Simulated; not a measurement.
# P_Si (0) in a 72-atom cell of SiO2 (P3_121), part 2 of 2

Wanted: the geometry of P_Si at charge 0 in SiO2 (P3_121), and the states that it brings. We take a cell of 72 host atoms with 1 Si taken out and 1 P put in.

Plane-wave PAW DFT, r2SCAN; relaxation and single points of a defect supercell.

So far: Starting point; Relaxing the atoms, r2SCAN.

### Step 2. Relaxing the atoms, r2SCAN (continued)

Level of this step: plane-wave PAW DFT, r2SCAN; relaxation of all atoms of a defect supercell; PAW set soft_1.

The steps of the relaxation (22 of 23):

```
step  energy less that of the first step (eV)  largest force component (eV/Å)
   1                                   0.0000                          3.6779
   2                                  -1.5899                          2.4088
   3                                  -3.3682                          2.2726
   4                                  -3.4016                          2.6095
   5                                  -3.7990                          1.4068
   6                                  -3.9184                          1.4828
   7                                  -3.9367                          0.7816
   8                                  -3.7206                          1.8885
   9                                  -4.0024                          0.4754
  10                                  -3.9791                          0.7446
  11                                  -4.0244                          0.1288
  13                                  -4.0556                          0.3578
  14                                  -4.0883                          0.5097
  15                                  -4.0648                          0.7473
  16                                  -4.1232                          0.2167
  17                                  -4.1358                          0.1357
  18                                  -4.1320                          0.2991
  19                                  -4.1394                          0.1467
  20                                  -4.1416                          0.1166
  21                                  -4.1403                          0.2223
  22                                  -4.1422                          0.0277
  23                                  -4.1422                          0.0027
```

Relaxation steps 8, 10, 15, 18, 21 were tried and not accepted.

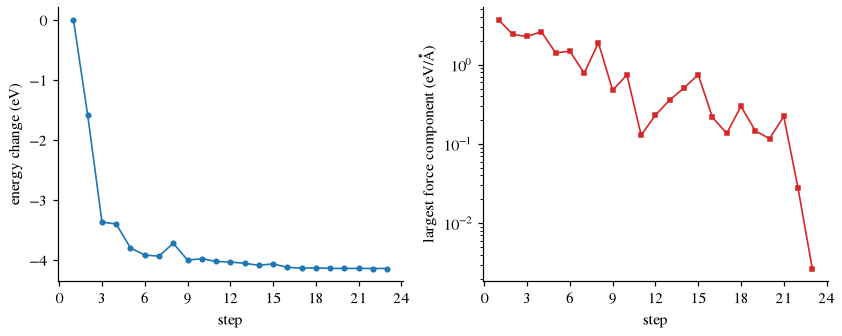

Energy and largest force along the relaxation.

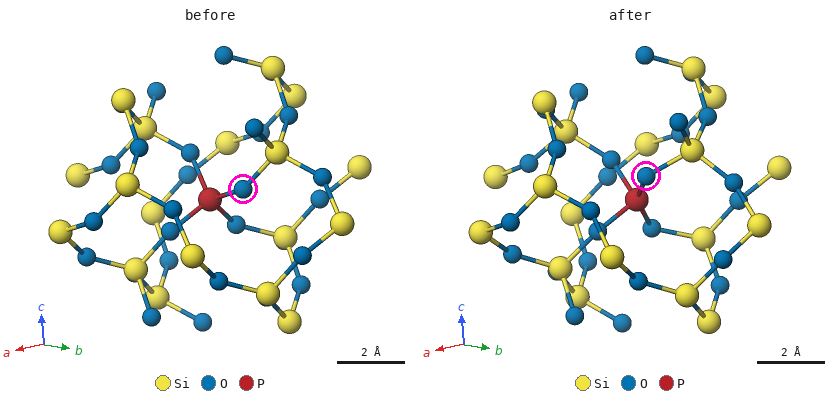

Before and after: the atoms that start within 5 Å of the centre. O14, which moves most, is ringed if it is among them.

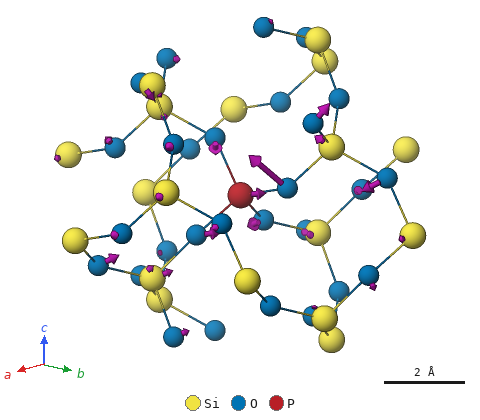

Displacements in the relaxation from the typed sites near the centre, exaggerated, the mean shift taken out; the longest in the cell stands for 0.69 Å.

The atoms that moved most (Å, from the sites as typed, ahead of the random displacement, the mean shift of all atoms taken out):

```
atom      dx      dy      dz  length
 O14   0.461  -0.104   0.502   0.689
 O34   0.213  -0.147  -0.153   0.301
  O4   0.051  -0.215  -0.147   0.266
 O35  -0.142   0.071   0.205   0.259
 O16  -0.063  -0.088  -0.235   0.258
  O9  -0.227   0.062  -0.007   0.235
 P10  -0.205   0.067  -0.006   0.215
 O40  -0.156   0.100   0.106   0.213
```

The largest force component ends at 0.0027 eV/Å, within the tolerance of 0.02 eV/Å. The energy fell by 4.14 eV, counted from the randomly displaced start.

Neighbours of P10 at the end:

```
atom  distance (Å)
  O9         1.592
 O16         1.593
 O14         1.676
  O4         1.697
Si30         2.921
 Si2         2.936
Si38         3.090
Si12         3.121
```

### Step 3. Levels and charges at this geometry

The relaxed structure is kept and the sampling changed to a 2×2×2 shifted mesh. This run also reports how far each state near the gap is spread, and the spin density at the nuclei.

The sampling is now a 2×2×2 shifted mesh.

Input file q0_M1.point/input.yaml:

```yaml
crystal:
  checkpoint: "../q0_M1.relax.run"
  host: checkpoint
basis:
  ecutwfc: 500
  xc_grid: 2
hamiltonian:
  xc: r2scan
  pseudopotentials: { kind: paw, paw: { folder: soft_1 } }
kpoints:
  mp_grid: { grid: [2, 2, 2], shift: [0.5, 0.5, 0.5] }
magnetization:
  spin_polarized: true
  initial_magnetization: 1
  spin_locking: { lock_magnetization: hard }
scf:
  occupations: { method: fermi_dirac, width: 0.01 }
  max_iter: 100
output:
  forces: true
  eigenvalues: true
  charged_corrections:
    epsilon: [2.49, 2.49, 2.52]
    static_epsilon: [4.64, 4.64, 4.86]
    defect_position: [0.265514, 0.265514, 0.5]
  eigenstates: { localisation: true }
  populations: true
  efg: {}
checkpoint:
  read: "../q0_M1.relax.run"
  write: "../q0_M1.point.run"
  compress: false
  write_wavefunctions: false
  write_every: 100000
```

Run with:

```
dft run input.yaml --threads 4 --pin off --max-ram 15073MiB --backend cpu --events-out ev --progress --plain --runs-dir out
```

Numbers of over 12 decimals in the logs are rounded to 6 here.

Log:

```text
[...]
crystal.checkpoint: the structure is that of <dir>, a `relax` run, at its step 23: its result, under r2scan at a charge of 0 e; 72 atoms read, 0 with a starting moment; crystal.structure_sha256 for this input is
[...]
Crystal: 72 atoms, lattice volume = 908.797 Å³
Basis set: ecut = 500 eV, 23025 PW (Γ), exchange–correlation on 144×144×160 points (8 copies of the dense FFT grid, shifted against one another)
Bands: 265, of which v1, the nominal top of the filled ones, is band 193 counted from 1 (192 counted from 0)
Symmetry: 1 space group operations
[...]
k-points: 4 of 8 (time reversal used)
[...]
Stability of the state it starts from, as read at its close in the collinear treatment: not read, because the mixer in use, unlike msr1, does not test its closes by its own steps (another_mixer); its run was given moments
Starting moments: Σ|m| = 1 μB on 72 of 72 sites; this step starts from the density that it was given
[...]
SCF iter   6: F=-42837.110745 eV  HF=-42837.110745 eV  |F-HF|=3.60e-9  |Δ(HF+E_count)|=   9.84e-9  Δρ=9.41e-7 (↑9.01e-7 ↓9.41e-7)  dr2=2.83e-8  dr2_τ=2.60e-10  dr2_m=2.09e-10  M=1.000 μB ∫|m|=1.101 μB  ethr=2.13e-11  ⟨swp⟩=3.6  Hψ=5088  notcnv=0
SCF 1 converged in 6 iterations: F = -42837.110745 eV  dr2 = 2.83e-8
[...]
this state was not tested for a lower state beside it, because the mixer in use, unlike msr1, does not test its closes by its own steps (another_mixer; see scf.mixing.algorithm and scf.lower_state_search)
SCF converged after 6 iterations
Magnetization: 1.0000 μB (193.0000 up, 192.0000 down)
Absolute magnetization: 1.1040 μB (∫|ρ↑−ρ↓|, with the PAW one-centre terms)
[...]
Per-site moments (μB) at R_I (Å): [(1.779415142030654e-5, 0.664399), (-0.000899663, 0.663427), (-1.415632460717702e-6, 0.663921), [... 69 left out ...]
Free energy (F): -42837.110745 eV
[...]
Internal energy: -42837.110745 eV  (E = F + TS)
E sigma→0 (E₀):  -42837.110745 eV
Fermi energy:    6.770233 (↑ 7.391523, ↓ 4.986140) eV
[...]
--- Forces (eV/Å), atoms counted from 1 ---
  atom   1  Si    -0.00056298    -0.00140814     0.00027637
  atom   2  Si    -0.00514602    -0.00109128    -0.00549233
  [... 1 atom left out ...]
  atom   4  O      0.00330114     0.00236236     0.01256615
  [... 3 atoms left out ...]
  atom   8  O      0.00593097     0.00252028     0.00090515
  atom   9  O     -0.00168838     0.00078011     0.00118853
  atom  10  P      0.01035715    -0.00553692    -0.00211118
  [... 1 atom left out ...]
  atom  12  Si    -0.00039884     0.00015413     0.00170579
  [... 1 atom left out ...]
  atom  14  O     -0.00354535    -0.00832013    -0.00827721
  [... 1 atom left out ...]
  atom  16  O     -0.00375276     0.00516571    -0.00174339
  [... 13 atoms left out ...]
  atom  30  Si    -0.00346591     0.00076048     0.00408705
  [... 7 atoms left out ...]
  atom  38  Si    -0.00099129    -0.00132403    -0.00351703
  [... 34 atoms left out ...]
  max |Σ_I F_I| component: 1.11e-3 eV/Å
--- PAW observables at the nuclei: V_zz in 10²¹ V/m², potentials from the cell's mean, atoms counted from 1 ---
  [... 2 lines on atoms farther from the defect left out ...]
  atom   2  Si V_zz =    -0.861876   η = 0.6688   by run symmetry: allowed
            electrostatic potential = -1354.048460 V   contact ρ = 12845.357172 e/Å³   contact ρ_s (e/Å³): all electrons -0.093274, valence -0.090916
  [... 2 lines on atoms farther from the defect left out ...]
  atom   4  O  V_zz =    +9.496024   η = 0.5683   by run symmetry: allowed
[...]
atom   8  O  V_zz =    +9.100734   η = 0.2473   by run symmetry: allowed
[...]
atom   9  O  V_zz =   +13.132534   η = 0.0336   by run symmetry: allowed
[...]
atom  10  P  V_zz =    -7.756509   η = 0.5017   by run symmetry: allowed
[...]
atom  12  Si V_zz =    +1.150694   η = 0.2962   by run symmetry: allowed
[...]
atom  14  O  V_zz =    +9.460412   η = 0.4669   by run symmetry: allowed
[...]
atom  16  O  V_zz =   +13.398455   η = 0.2515   by run symmetry: allowed
[...]
atom  30  Si V_zz =    +0.435400   η = 0.7292   by run symmetry: allowed
[...]
atom  38  Si V_zz =    -1.275412   η = 0.9215   by run symmetry: allowed
[...]
--- Band table (eV; the first three rows and the last of 8) ---
[...]
[... further k-points left out ...]
--- Löwdin populations: 72 sites ---
  site symbol       q [e]    m [muB]
     0     Si      2.1993     0.0003
     1     Si      2.2228    -0.0015
  [... 1 atom left out ...]
     3      O      6.7361     0.1789
  [... 3 atoms left out ...]
     7      O      6.7902     0.0005
     8      O      6.7511     0.0042
     9      P      3.2544     0.5512
  [... 1 atom left out ...]
    11     Si      2.2072     0.0132
  [... 1 atom left out ...]
    13      O      6.7291     0.1802
  [... 1 atom left out ...]
    15      O      6.7519     0.0063
  [... 13 atoms left out ...]
    29     Si      2.2222    -0.0017
  [... 7 atoms left out ...]
    37     Si      2.2037     0.0072
  [... 34 atoms left out ...]
  spilling = 0.013809 (of n_electrons = 385.000000)
```

The job ended after 4.1 min (4 threads of Arm Neoverse V2, shared host; peak memory 6.1 GiB).

Reading the cycles: dr2 is the Hartree energy of the density residual (eV), the measure of convergence; HF is the Harris–Foulkes estimate of the energy, which meets the free energy F at convergence.

Under r2SCAN at a 2×2×2 shifted mesh the largest force component on this structure is 0.01 eV/Å.

From eigenstates.tsv, first k-point; energies on the run's zero. The participation number counts the atoms that a state is spread over, of 72; bands count from 0.

```
spin  band  energy (eV)  occupation  participation  largest share on  share
down   186        1.888        1.00           30.0               O59   0.08
down   187        1.926        1.00           39.1               O31   0.04
down   188        1.945        1.00           34.6                O5   0.07
down   189        1.956        1.00           35.1               O50   0.08
down   190        1.996        1.00           29.6               O49   0.08
down   191        2.075        1.00           16.4               O14   0.14
down   192        7.924        0.00            4.5               P10   0.39
down   193        9.560        0.00           64.4               O61   0.02
down   194       10.133        0.00           52.5               O40   0.04
down   195       10.223        0.00           50.2               O26   0.04
down   196       10.583        0.00           51.9               O67   0.05
  up   187        1.905        1.00           35.7               O14   0.06
  up   188        1.934        1.00           31.2                O5   0.08
  up   189        1.951        1.00           33.1               O50   0.08
  up   190        1.991        1.00           32.0               O49   0.07
  up   191        2.033        1.00           27.8               O14   0.09
  up   192        5.657        1.00            3.7               P10   0.42
  up   193        9.501        0.00           63.2               P10   0.04
  up   194        9.743        0.00            6.7               P10   0.36
  up   195       10.129        0.00           54.7               O40   0.03
  up   196       10.358        0.00           47.9               P10   0.06
  up   197       10.554        0.00           55.8               O67   0.04
```

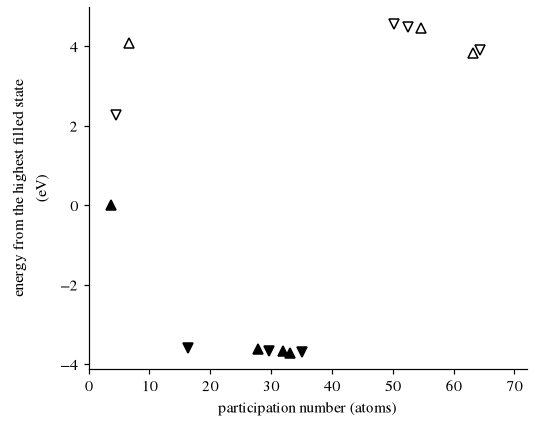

States next to the filling edge at the first k-point: energy against spread. Filled marks are occupied, open marks empty; triangles up and down are the spins.

Under r2SCAN at the first k-point of a 2×2×2 shifted mesh, the highest filled state is spin up, spread over 4 of 72 atoms, and the lowest empty one, 2.27 eV above it, is spin down, spread over 4 of 72 atoms.

Löwdin populations of the atoms near the centre, and their excess over far atoms of the same element, which can also hold differences between inequivalent host sites (the log counts sites from 0):

```
atom  distance from the centre (Å)  electrons  excess
 P10                          0.21      3.254       -
  O9                          1.43      6.751  -0.040
 O16                          1.53      6.752  -0.040
 O14                          1.71      6.729  -0.062
  O4                          1.77      6.736  -0.055
Si38                          2.93      2.204   0.005
Si12                          3.00      2.207   0.008
Si30                          3.04      2.222   0.023
```

The largest moments in the atoms' spheres: O14 0.17, O4 0.16, P10 0.12, O16 0.01, O9 0.01, O35 0.00 μB.

Contact couplings A = (2/3) μ0 ge μB gN μN ρs / (2S h), for each element's most abundant magnetic isotope:

```
atom  isotope  distance from the centre (Å)  contact spin density (e/Å³)  A (MHz)
 P10      31P                          0.21                         11.2   3007.9
  O4      17O                          1.77                         1.33   -119.6
 O14      17O                          1.71                         1.27   -114.3
 O16      17O                          1.53                        0.573    -51.5
Si12     29Si                          3.00                        0.180    -23.7
  O9      17O                          1.43                        0.259    -23.3
Si30     29Si                          3.04                      -0.0935     12.3
 Si2     29Si                          3.09                      -0.0933     12.3
 O35      17O                          4.21                       0.0801     -7.2
 O44      17O                          4.27                       0.0721     -6.5
```

### Step 4. Summary of results

```yaml
charge: 0
total_moment: 1.00 μB, locked in the input
energy_gained_in_the_first_finished_relaxation_of_this_state_as_set_up: 4.14 eV, from the randomly displaced start
largest_displacement_from_the_ideal_sites: 0.69 Å
neighbours_of_p10: O 1.59, O 1.59, O 1.68, O 1.70, Si 2.92, Si 2.94 Å
move_of_p10_off_its_site: 0.22 Å
highest_filled_state_at_the_first_k_point: spin up, spread over 4 of 72 atoms
lowest_empty_state_at_the_first_k_point: 2.27 eV above it, spin down, spread over 4 of 72 atoms
largest_contact_hyperfine_coupling: 3008 MHz (31P, P10)
```

What this shows: At charge 0 the cell relaxes by 4.14 eV from its start (a figure that depends in part on that start) in its first finished relaxation; after the last one (r2SCAN) atoms stand up to 0.69 Å from the ideal sites; at the first k-point the highest filled state is spread over 4 of 72 atoms and the lowest empty one lies 2.27 eV above it. The energy fell by 4.142 eV from the randomly displaced start; against the sites as typed, O14 ends farthest off, by 0.69 Å, once the mean shift is taken out. Keep in mind: r2SCAN makes the gap too small and tends to spread out bound carriers.

[Logs are printed without paths, hosts, clocks, repeated set-up lines and the standing remarks that a program may print on its own settings, such as how far it seeks lower states.]

[Hosts, paths, dates, database ids (printed as entryN), source tags and the programs' standing remarks are cut or masked in the printed files.]

[A defect's name tells the site on which it was built; relaxed atoms can leave that site.]

[For some hosts the program warned that the k-mesh of the response run may be too coarse for force constants and the static dielectric constant; such warnings are not shown here.]
